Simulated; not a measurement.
AlHIO: single-point calculation

- system: AlHIO, multiplicity 2
- method: UHF-CCSD(T), frozen core/def2-TZVPP

The geometry comes from this level: PBE0-D4/def2-TZVP.

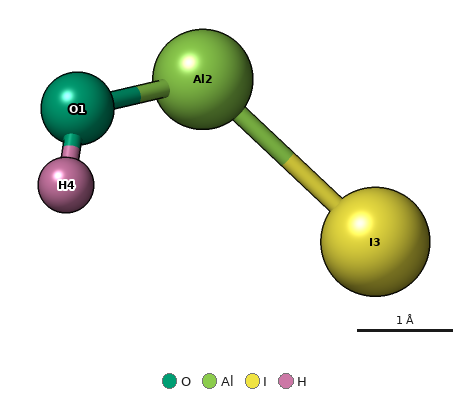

Figure 1. The structure (ball-and-stick view, seen at a tilt; atoms are numbered from 1 in the order of the input). Sticks mark near contacts. Bond lengths as drawn: Al–I 2.51 Å, Al–O 1.69 Å and H–O 0.96 Å.

Key numbers:

```json
{"quantity": "outcome", "value": "converged"}
{"quantity": "total energy", "value": "−16733.6893 eV"}
{"quantity": "mean-field energy", "value": "−16712.3000 eV"}
{"quantity": "CCSD correlation", "value": "−20.8093 eV"}
{"quantity": "(T) correction", "value": "−0.5799 eV"}
{"quantity": "T1 diagnostic", "value": "0.012"}
{"quantity": "⟨S²⟩", "value": "0.755"}
{"quantity": "SCF solution under orbital rotations", "value": "stable"}
{"quantity": "hardware", "value": "2 threads of Arm Neoverse V1, 23 GiB of memory available, shared host"}
{"quantity": "wall time", "value": "98 s (CPU time 3.2 min)"}
{"quantity": "peak memory", "value": "2 GiB"}
```

Input:
```yaml
crystal:
  periodic: [false, false, false]
  atoms:
    - {symbol: O, position_ang: [1.250665, -0.415102, -0.062934]}
    - {symbol: Al, position_ang: [-0.241607, -0.277174, 0.720483]}
    - {symbol: I, position_ang: [-2.139092, 0.950631, -0.369519]}
    - {symbol: H, position_ang: [1.447208, -0.049325, -0.925825]}
basis:
  gaussian: {orbitals: def2-TZVPP}
magnetization: {spin_polarized: true, initial_magnetization: 1}
correlation: {method: ccsd_t}
scf: {omitted_lower_state_checks: [cluster_reference]}
```

Launch command:
```bash
dft run in.yaml --threads 2 --pin off --events-out ev --progress --plain --max-ram 4352MiB
```

Output:
```
Functional definition: HF
  name "HF"
  cite "Fock, Z. Phys. 61, 126 (1930) doi:10.1007/BF01340294"
  parent pbe
  exchange = exact_x
  correlation = 0
these checks for a lower state are left out or cut short: cluster_reference
1018 factors; integrals over basis functions are off by at most 8.8e-4 eV
mean field evaluation 1: about -16708.7164 eV, gradient 2.9e1 eV
mean field evaluation 2: about -16708.7214 eV, gradient 2.9e1 eV
mean field evaluation 4: about -16712.1629 eV, gradient 2.3e0 eV
mean field evaluation 8: about -16712.2987 eV, gradient 2.1e-1 eV
mean field -16712.30002009 eV, -614.1656977345 hartree, gradient 2.4e-6 eV, S^2 0.755457; 0 other end points of the search recorded, 0 dependent functions left out
10 core orbitals not correlated: weight in the atoms' cores, before any rotation towards them, 1.000 or more for the frozen orbitals, at most 0.000 for the correlated occupied ones
reference -16712.30002009 eV, -614.1656977345 hartree; 14, 13 occupied and 113, 114 virtual orbitals, 1018 factors
second order -21.45815442 eV of doubles, -0.00000000 eV of singles
cycle   1  -20.27492668 eV  change     1.2e0 eV  update   9.2e-2
cycle   2  -20.74266972 eV  change   -4.7e-1 eV  update   2.8e-2
cycle   3  -20.82589222 eV  change   -8.3e-2 eV  update   1.6e-2
cycle   4  -20.80933815 eV  change    1.7e-2 eV  update   5.8e-3
cycle   5  -20.80772965 eV  change    1.6e-3 eV  update   2.9e-3
cycle   6  -20.80958970 eV  change   -1.9e-3 eV  update   1.1e-3
cycle   7  -20.80928075 eV  change    3.1e-4 eV  update   5.1e-4
cycle   8  -20.80922746 eV  change    5.3e-5 eV  update   2.0e-4
cycle   9  -20.80933142 eV  change   -1.0e-4 eV  update   8.3e-5
cycle  10  -20.80930536 eV  change    2.6e-5 eV  update   3.6e-5
cycle  11  -20.80931743 eV  change   -1.2e-5 eV  update   1.7e-5
```

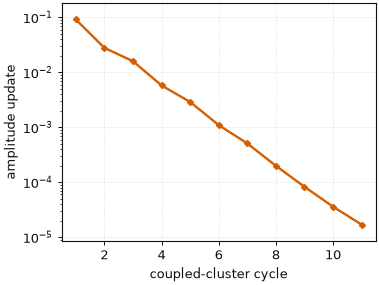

Figure 2. Convergence of the coupled-cluster equations: amplitude update against the coupled-cluster cycle. The residual falls at every step.

```
perturbative correction -0.57993989 eV, -0.0213123980 hartree
Total energy: -16733.68927742 eV, -614.9517384431 hartree
Checks for a lower state left out: cluster_reference
```
